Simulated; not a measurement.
# GeAsH3+ (doublet): one geometry, many settings

Aim: run GeAsH3+ (doublet) at one geometry under a spread of methods and options, and see what each costs and gives.

Computed with an electronic-structure code, Gaussian basis. Level: the settings change from run to run.

24 further runs of the same task are left out: 11 that didn't finish, 13 set aside as unsound or not needed.

## (1) What is computed

The geometry is a PBE0/def2-TZVP stationary point (not a proven minimum) of the parent state, kept for this charge and spin. No spin-orbit coupling is included. The filled d shell of Ge, As may be among the frozen orbitals whatever the setting's name suggests; the logs give the count.

5 atoms, charge 1, spin multiplicity 2.

Atoms are counted from 1 here; the program's logs count them from 0.

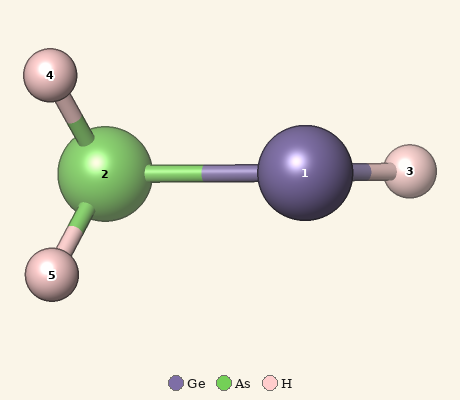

The structure; germanium purple, arsenic green, hydrogen pink; atoms are numbered from 1 in the order of the file.

## (2) HF/6-31G*

in.yaml

```yaml
crystal:
  periodic: [false, false, false]
  atoms:
    - {symbol: Ge, position_ang: [0.000000, 0.064628, 1.230152]}
    - {symbol: As, position_ang: [0.000000, -0.070415, -1.180173]}
    - {symbol: H, position_ang: [0.000000, -1.317769, 1.946080]}
    - {symbol: H, position_ang: [1.101747, 0.947133, -1.438211]}
    - {symbol: H, position_ang: [-1.101747, 0.947133, -1.438211]}
basis:
  gaussian: {orbitals: "6-31G*"}
total_charge: 1
magnetization: {spin_polarized: false, initial_magnetization: 1}
hamiltonian: {xc: hf, pseudopotentials: {relativity: none}}
accuracy: high
scf: {lower_state_search: off}
output: {orbitals: {seedname: orbitals}}
```

On the command line:

```sh
> dft run in.yaml --threads 1 --pin off --events-out ev --progress --plain --max-ram 2393MiB
```

Standard output:

```text
Functional definition: HF
  name "HF"
  cite "Fock, Z. Phys. 61, 126 (1930) doi:10.1007/BF01340294"
  parent pbe
  exchange = exact_x
  correlation = 0
these checks for a lower state are left out or cut short: stability, starts, cluster_reference, orbital_swaps, neighbouring_geometries, increment
1377 factors; integrals over basis functions are off by at most 1.2e-8 eV
mean field evaluation 1: about -117291.1606 eV, gradient 1.4e1 eV
mean field evaluation 2: about -117291.1955 eV, gradient 1.4e1 eV
mean field evaluation 4: about -117292.3507 eV, gradient 2.3e0 eV
mean field evaluation 8: about -117292.4020 eV, gradient 4.7e-1 eV
mean field evaluation 16: about -117292.4189 eV, gradient 1.8e-8 eV
mean field -117292.41889364 eV, -4310.4168906841 hartree, gradient 2.1e-8 eV, S^2 0.750000; 0 other end points of the search recorded, 0 dependent functions left out
reference -117292.41889364 eV, -4310.4168906841 hartree; 34, 33 occupied and 42, 43 virtual orbitals, 1377 factors
Total energy: -117292.41889364 eV, -4310.4168906841 hartree
Checks for a lower state left out: stability, starts, cluster_reference, orbital_swaps, neighbouring_geometries, increment
```

Wall time 2.8 s (1 thread of Arm Neoverse V1, shared host).

## (3) CCSD(T)/cc-pVDZ

Changes to in.yaml since step 2:

```diff
@@ -9,8 +9,6 @@
 basis:
-  gaussian: {orbitals: "6-31G*"}
+  gaussian: {orbitals: cc-pVDZ}
 total_charge: 1
 magnetization: {spin_polarized: false, initial_magnetization: 1}
-hamiltonian: {xc: hf, pseudopotentials: {relativity: none}}
-accuracy: high
-scf: {lower_state_search: off}
-output: {orbitals: {seedname: orbitals}}
+hamiltonian: {xc: {name: B3LYP}}
+correlation: {method: ccsd_t, electrons: outside_noble_gas}
```

Launched as before.

Standard output:

```text
Functional definition: B3LYP
  name "B3LYP"
  cite "Stephens, Devlin, Chabalowski & Frisch, J. Phys. Chem. 98, 11623 (1994) doi:10.1021/j100096a001"
  cite "Becke, Phys. Rev. A 38, 3098 (1988) doi:10.1103/PhysRevA.38.3098"
  cite "Lee, Yang & Parr, Phys. Rev. B 37, 785 (1988) doi:10.1103/PhysRevB.37.785"
  cite "Vosko, Wilk & Nusair, Can. J. Phys. 58, 1200 (1980) doi:10.1139/p80-159"
  parameter a0 = 0.2
  parameter ax = 0.72
  parameter ac = 0.81
  exchange = (1 - a0 - ax)*slater_x + ax*b88_x + a0*exact_x
  correlation = (1 - ac)*vwn_rpa_c + ac*lyp_c
786 factors; integrals over basis functions are off by at most 1.2e-3 eV
mean field evaluation 1: about -117398.3277 eV, gradient 1.8e1 eV
mean field evaluation 2: about -117398.3534 eV, gradient 1.8e1 eV
mean field evaluation 4: about -117399.9274 eV, gradient 4.5e0 eV
mean field evaluation 8: about -117400.0511 eV, gradient 5.4e-2 eV
mean field evaluation 16: about -117400.0511 eV, gradient 5.2e-6 eV
mean field -117400.05114559 eV, -4314.3723029876 hartree, gradient 5.2e-6 eV, S^2 0.750000; 2 other end points of the search recorded, 0 dependent functions left out
mean field evaluation 32: about -117306.8165 eV, gradient 2.5e-3 eV
28 core orbitals not correlated: weight in the atoms' cores, before any rotation towards them, 0.999 or more for the frozen orbitals, at most 0.000 for the correlated occupied ones
reference -117305.92077675 eV, -4310.9130757365 hartree; 6, 5 occupied and 35, 36 virtual orbitals, 786 factors
second order -4.93458317 eV of doubles, -0.36630640 eV of singles
cycle   1  -5.86558640 eV  change   -5.6e-1 eV  update   6.8e-2
cycle   2  -6.08390502 eV  change   -2.2e-1 eV  update   2.5e-2
cycle   3  -6.13272336 eV  change   -4.9e-2 eV  update   9.1e-3
cycle   4  -6.13401399 eV  change   -1.3e-3 eV  update   3.0e-3
cycle   5  -6.13430927 eV  change   -3.0e-4 eV  update   1.2e-3
cycle   6  -6.13420225 eV  change    1.1e-4 eV  update   6.3e-4
cycle   7  -6.13438270 eV  change   -1.8e-4 eV  update   3.0e-4
cycle   8  -6.13448873 eV  change   -1.1e-4 eV  update   1.2e-4
cycle   9  -6.13447918 eV  change    9.5e-6 eV  update   4.7e-5
cycle  10  -6.13447602 eV  change    3.2e-6 eV  update   2.1e-5
cycle  11  -6.13447793 eV  change   -1.9e-6 eV  update   1.0e-5
perturbative correction -0.19232452 eV, -0.0070677958 hartree
Total energy: -117312.24757920 eV, -4311.1455814382 hartree
```

It took 10 s on 1 thread of Arm Neoverse V1, shared host.

From the report: correlation -6.3268 eV; T1 0.027; largest double amplitude 0.07. The orbitals are Kohn-Sham ones, so correlation energy and T1 don't compare with those on Hartree-Fock orbitals.

## (4) CCSD on ROHF/def2-mTZVP

Changes to in.yaml since step 3:

```diff
@@ -9,6 +9,6 @@
 basis:
-  gaussian: {orbitals: cc-pVDZ}
+  gaussian: {orbitals: def2-mTZVP}
 total_charge: 1
 magnetization: {spin_polarized: false, initial_magnetization: 1}
-hamiltonian: {xc: {name: B3LYP}}
-correlation: {method: ccsd_t, electrons: outside_noble_gas}
+hamiltonian: {pseudopotentials: {relativity: none}}
+correlation: {method: ccsd, electrons: outside_noble_gas}
```

The command is unchanged.

Standard output:

```text
Functional definition: HF
  name "HF"
  cite "Fock, Z. Phys. 61, 126 (1930) doi:10.1007/BF01340294"
  parent pbe
  exchange = exact_x
  correlation = 0
822 factors; integrals over basis functions are off by at most 7.1e-4 eV
mean field evaluation 1: about -117306.6430 eV, gradient 1.5e1 eV
mean field evaluation 2: about -117306.6429 eV, gradient 1.5e1 eV
mean field evaluation 4: about -117307.9120 eV, gradient 2.4e0 eV
mean field evaluation 8: about -117307.9788 eV, gradient 2.3e-1 eV
mean field evaluation 16: about -117307.9118 eV, gradient 2.4e0 eV
mean field evaluation 32: about -117307.2160 eV, gradient 4.7e0 eV
mean field evaluation 64: about -117304.6894 eV, gradient 2.3e-3 eV
mean field evaluation 96: about -117304.6893 eV, gradient 1.0e-1 eV
mean field -117307.98137943 eV, -4310.9888014885 hartree, gradient 1.7e-6 eV, S^2 0.750000; 5 other end points of the search recorded, 0 dependent functions left out
mean field evaluation 128: about -117308.1537 eV, gradient 7.1e-1 eV
determinant -117307.98137943 eV, -4310.9888014885 hartree, with singles and doubles -117313.34615112 eV, -4311.1859532117 hartree
determinant -117306.55043763 eV, -4310.9362153470 hartree, with singles and doubles -117312.20698567 eV, -4311.1440896534 hartree
determinant -117304.68937930 eV, -4310.8678227149 hartree, with singles and doubles -117310.51578381 eV, -4311.0819391314 hartree
28 core orbitals not correlated: weight in the atoms' cores, before any rotation towards them, 1.000 or more for the frozen orbitals, at most 0.000 for the correlated occupied ones
reference -117307.98137943 eV, -4310.9888014885 hartree; 6, 5 occupied and 47, 48 virtual orbitals, 822 factors
second order -4.26290361 eV of doubles, -0.07101527 eV of singles
cycle   1  -5.33498484 eV  change   -1.9e-1 eV  update   1.8e-2
cycle   2  -5.34709378 eV  change   -1.2e-2 eV  update   5.0e-3
cycle   3  -5.34950619 eV  change   -2.4e-3 eV  update   2.0e-3
cycle   4  -5.35069968 eV  change   -1.2e-3 eV  update   1.1e-3
cycle   5  -5.35133080 eV  change   -6.3e-4 eV  update   6.1e-4
cycle   6  -5.35171853 eV  change   -3.9e-4 eV  update   2.3e-4
cycle   7  -5.35186454 eV  change   -1.5e-4 eV  update   1.0e-4
cycle   8  -5.35186376 eV  change    7.8e-7 eV  update   3.9e-5
cycle   9  -5.35185815 eV  change    5.6e-6 eV  update   1.4e-5
cycle  10  -5.35185908 eV  change   -9.2e-7 eV  update   5.1e-6
Total energy: -117313.33323851 eV, -4311.1854786820 hartree
```

It took 14 s on 1 thread of Arm Neoverse V1, shared host.

From the report: correlation -5.3519 eV; T1 0.039; largest double amplitude 0.07.

## (5) NEVPT2(7,7)/6-31G

Changes to in.yaml since step 4:

```diff
@@ -9,6 +9,6 @@
 basis:
-  gaussian: {orbitals: def2-mTZVP}
+  gaussian: {orbitals: 6-31G}
 total_charge: 1
 magnetization: {spin_polarized: false, initial_magnetization: 1}
-hamiltonian: {pseudopotentials: {relativity: none}}
-correlation: {method: ccsd, electrons: outside_noble_gas}
+correlation: {method: sc_nevpt2, electrons: outside_noble_gas, active_space: {window: {electrons: 7, orbitals: 7}}}
+output: {forces: true}
```

Same command.

Standard output:

```text
Functional definition: HF
  name "HF"
  cite "Fock, Z. Phys. 61, 126 (1930) doi:10.1007/BF01340294"
  parent pbe
  exchange = exact_x
  correlation = 0
599 factors; integrals over basis functions are off by at most 4.6e-4 eV
mean field evaluation 1: about -117287.7470 eV, gradient 1.3e1 eV
mean field evaluation 2: about -117287.8038 eV, gradient 1.3e1 eV
mean field evaluation 4: about -117288.8656 eV, gradient 1.8e0 eV
mean field evaluation 8: about -117288.9032 eV, gradient 3.9e-1 eV
mean field evaluation 16: about -117288.9172 eV, gradient 1.4e-5 eV
mean field -117288.91720599 eV, -4310.2882060368 hartree, gradient 2.2e-6 eV, S^2 0.750000; 2 other end points of the search recorded, 0 dependent functions left out
reference -117288.91720599 eV, -4310.2882060368 hartree; 34, 33 occupied and 30, 31 virtual orbitals, 599 factors
state -117290.35212258 eV, -4310.3409382488 hartree
state -117290.35212258 eV, -4310.3409382488 hartree; corrected -117291.86146316 eV, -4310.3964054919 hartree
the calculation of the forces begins
WARN: the results are in doubt because close orbitals or states may skew the forces
Total energy: -117291.86146316 eV, -4310.3964054919 hartree
Atom 0 at     0.000000     0.064628     1.230152 Å, force    -0.000000     0.378132     1.390933 eV/Å
Atom 1 at     0.000000    -0.070415    -1.180173 Å, force     0.000000    -0.549471    -1.287293 eV/Å
Atom 2 at     0.000000    -1.317769     1.946080 Å, force    -0.000000    -0.228550    -0.005011 eV/Å
Atom 3 at     1.101747     0.947133    -1.438211 Å, force     0.401085     0.199944    -0.049314 eV/Å
Atom 4 at    -1.101747     0.947133    -1.438211 Å, force    -0.401085     0.199944    -0.049314 eV/Å
Dipole moment:     0.000000     0.102394     0.364384 e Å
In doubt: close orbitals or states may skew the forces
```

Wall time 13 s (1 thread of Arm Neoverse V1, shared host).

From the report: 625 determinants; active occupations 1.97, 1.96, 1.96, 1.00, 0.04, 0.04, 0.03. The program marks this result as in doubt; its last lines say why.

## (6) CASSCF(5,3)/cc-pVDZ

Changes to in.yaml since step 5:

```diff
@@ -9,6 +9,5 @@
 basis:
-  gaussian: {orbitals: 6-31G}
+  gaussian: {orbitals: cc-pVDZ}
 total_charge: 1
 magnetization: {spin_polarized: false, initial_magnetization: 1}
-correlation: {method: sc_nevpt2, electrons: outside_noble_gas, active_space: {window: {electrons: 7, orbitals: 7}}}
-output: {forces: true}
+correlation: {active_space: {window: {electrons: 5, orbitals: 3}, states: [{multiplicity: 2, weights: [1, 1]}]}}
```

Launched as before.

Standard output:

```text
Functional definition: HF
  name "HF"
  cite "Fock, Z. Phys. 61, 126 (1930) doi:10.1007/BF01340294"
  parent pbe
  exchange = exact_x
  correlation = 0
1397 factors; integrals over basis functions are off by at most 1.9e-7 eV
mean field evaluation 1: about -117305.3717 eV, gradient 1.4e1 eV
mean field evaluation 2: about -117305.3952 eV, gradient 1.4e1 eV
mean field evaluation 4: about -117306.5629 eV, gradient 1.8e0 eV
mean field evaluation 8: about -117306.6148 eV, gradient 3.9e-1 eV
mean field evaluation 16: about -117306.6269 eV, gradient 3.1e-6 eV
mean field -117306.62692612 eV, -4310.9390262473 hartree, gradient 3.1e-6 eV, S^2 0.750000; 2 other end points of the search recorded, 0 dependent functions left out
reference -117306.62692612 eV, -4310.9390262473 hartree; 34, 33 occupied and 35, 36 virtual orbitals, 1397 factors
state -117306.49583556 eV, -4310.9342087580 hartree
state -117303.29568287 eV, -4310.8166053159 hartree
Total energy: -117304.89575921 eV, -4310.8754070369 hartree
```

Run time: 17 s. Hardware: 1 thread of Arm Neoverse V1, shared host; peak memory 0.31 GiB.

From the report: 3 determinants; active occupations (of the averaged states) 2.00, 1.50, 1.50.

## (7) The runs in one table

Where basis and cores are those of an earlier UCCSDT(Q)/cc-pVDZ run (-117312.6077 eV), and the state is the same kind, the miss against it is given. † marks a result that the program doubts.

| level | correlated | functions | energy (eV) | from UCCSDT(Q) (meV) | time |
| --- | --- | --- | --- | --- | --- |
| HF/6-31G* |  | 76 | -117292.4189 |  | 2.8 s |
| CCSD(T)/cc-pVDZ (on B3LYP orbitals) | outside noble gas | 69 | -117312.2476 | 360.2 | 10 s |
| CCSD on ROHF/def2-mTZVP | outside noble gas | 81 | -117313.3332 |  | 14 s |
| NEVPT2(7,7)/6-31G † | outside noble gas | 64 | -117291.8615 |  | 13 s |
| CASSCF(5,3)/cc-pVDZ (mean of several states) |  | 69 | -117304.8958 |  | 17 s |

## (8) Summary of results

| quantity | value |
| --- | --- |
| runs | 5 |
| quickest | HF/6-31G*, 2.8 s |
| slowest | CASSCF(5,3)/cc-pVDZ (mean of several states), 17 s |

In words: Total energies in different bases, with other cores or another treatment of relativity can't be set against each other. CASSCF(5,3)/cc-pVDZ (mean of several states) took 6 times as long as HF/6-31G*; the jobs differ in more than the method. Cores frozen from Kohn-Sham orbitals shift the total energy.
